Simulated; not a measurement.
# Counting the atoms in a cell of Ca₄Sb₂O

Ca₄Sb₂O (space group I4/mmm, No. 139), a = 4.583 Å and c = 15.869 Å. The picture shows the structure after relaxing cell and atoms with LDA.

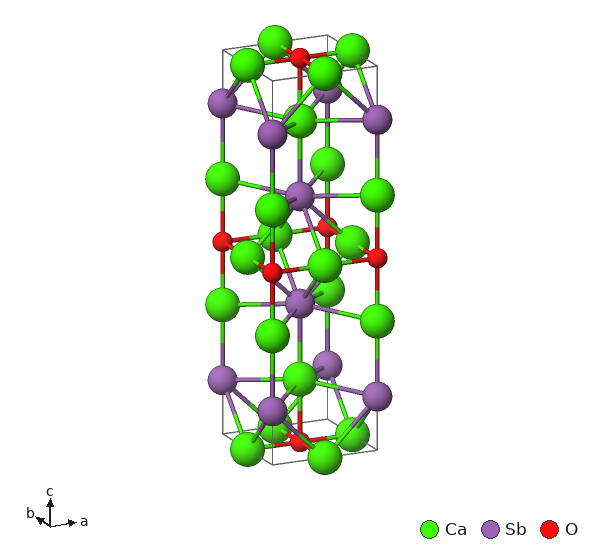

The picture shows more atoms than one cell owns: a corner is shared by eight cells, an edge by four and a face by two. That gives:

| element | place | drawn | share of each | atoms |
| --- | --- | --- | --- | --- |
| Ca | on an edge | 16 | 1/4 | 4 |
| Ca | on a face | 4 | 1/2 | 2 |
| Ca | inside | 2 | 1 | 2 |
| Sb | on an edge | 8 | 1/4 | 2 |
| Sb | inside | 2 | 1 | 2 |
| O | on an edge | 4 | 1/4 | 1 |
| O | on a face | 2 | 1/2 | 1 |

So the cell holds 8 Ca, 4 Sb and 2 O, which is two formula units of Ca₄Sb₂O.

Its volume is 333.25 Å³ and the atoms in it weigh 839.66 u, so the density is 839.66 × 1.6605 / 333.25 = 4.18 g/cm³.

Whether Ca₄Sb₂O takes this structure at room conditions isn't tested here.

Measured cost: 1.9 min on 1 thread of Intel Xeon Platinum 8488C (Sapphire Rapids), shared host (cell relaxation, LDA, Ca4Sb2O, 7 atoms, k-mesh 8×8×8, cutoff 420 eV).
